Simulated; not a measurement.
# BN: the cost of one run

Computed with an electronic-structure code (DFT PBE, scalar-relativistic, plane waves, PAW, unless a step's input says otherwise).

1 further run of the same task is left out (set aside as unsound or not needed).

## Step 1: Starting point

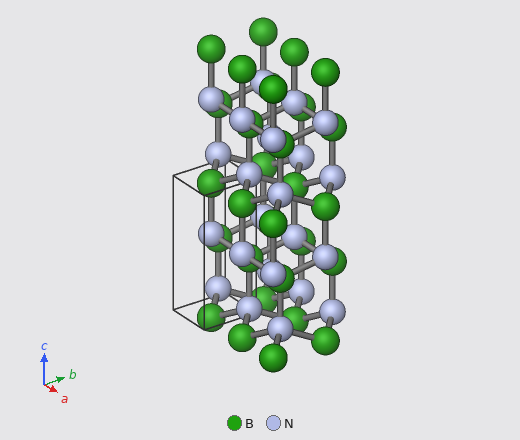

Start, viewed slightly off an axis; boron green, nitrogen light blue. 3×2×2 cells are drawn. Atoms on the faces are drawn again on the opposite ones.

As a file:

```xyz
4
Lattice="2.5546 0.0000 0.0000 -1.2773 2.2123 0.0000 0.0000 0.0000 4.2245" Properties=species:S:1:pos:R:3 pbc="T T T"
B     1.2773    0.7374    4.2237
B     0.0000    1.4749    2.1114
N     1.2773    0.7374    2.6411
N     0.0000    1.4749    0.5289
```

It goes back to an entry of the Materials Project, which need not be the stable form.

This cell was relaxed beforehand with the same method: volume 5.97 Å³/atom, gap on the mesh 5.23 eV.

## Step 2: Building the cluster of 12 host atoms, cut as a cube about point 0.28 0.35 0.15

The cluster is cut from the relaxed crystal and set in a periodic box with vacuum round it. Its excess energy counts from the bulk, -271.1207 eV an atom.

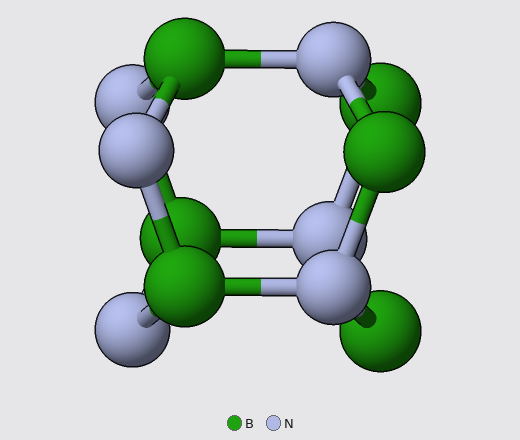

The starting cell, seen from a chosen angle (boron green, nitrogen light blue). The box is not drawn.

## Step 3: The relaxation run

Input file input.yaml:

```yaml
crystal:
  lattice:
    - [11.1, 0.0, 0.0]
    - [0.0, 11.7, 0.0]
    - [0.0, 0.0, 11.7]
  atoms:
    - { symbol: B, position: [0.5, 0.3739412388, 0.3870956443], spin: 0.4 }
    - { symbol: B, position: [0.3849288245, 0.5630293806, 0.3870956443], spin: 0.4 }
    - { symbol: B, position: [0.6150711755, 0.5630293806, 0.3870956443], spin: 0.4 }
    - { symbol: B, position: [0.3849288245, 0.4369706194, 0.5676304535], spin: 0.4 }
    - { symbol: B, position: [0.6150711755, 0.4369706194, 0.5676304535], spin: 0.4 }
    - { symbol: B, position: [0.5, 0.6260587612, 0.5676304535], spin: 0.4 }
    - { symbol: "N", position: [0.5, 0.3739412388, 0.6129043557], spin: 0.4 }
    - { symbol: "N", position: [0.3849288245, 0.5630293806, 0.6129043557], spin: 0.4 }
    - { symbol: "N", position: [0.6150711755, 0.5630293806, 0.6129043557], spin: 0.4 }
    - { symbol: "N", position: [0.3849288245, 0.4369706194, 0.4323695465], spin: 0.4 }
    - { symbol: "N", position: [0.6150711755, 0.4369706194, 0.4323695465], spin: 0.4 }
    - { symbol: "N", position: [0.5, 0.6260587612, 0.4323695465], spin: 0.4 }
basis:
  ecutwfc: 420
kpoints:
  mp_grid: { grid: [1, 1, 1] }
hamiltonian:
  xc: pbe
scf:
  occupations: { method: gaussian, width: 0.05 }
output:
  forces: true
  eigenvalues: true
  populations: true
  write_density: true
  write_potential: true
  elf: true
  volumetric_format: npy
magnetization:
  spin_polarized: true
relax:
  adjacent_minimum: "off"
  f_tol: 0.03
  max_steps: 40
```

Command:

```bash
$ dft run input.yaml --threads 4 --pin off --max-ram 11264MiB --backend cpu --events-out ev --progress --plain --runs-dir out
```

What time and memory should one allow on 4 threads of Arm Neoverse V1, shared host?

About 99 s, with a peak of 1.1 GiB.
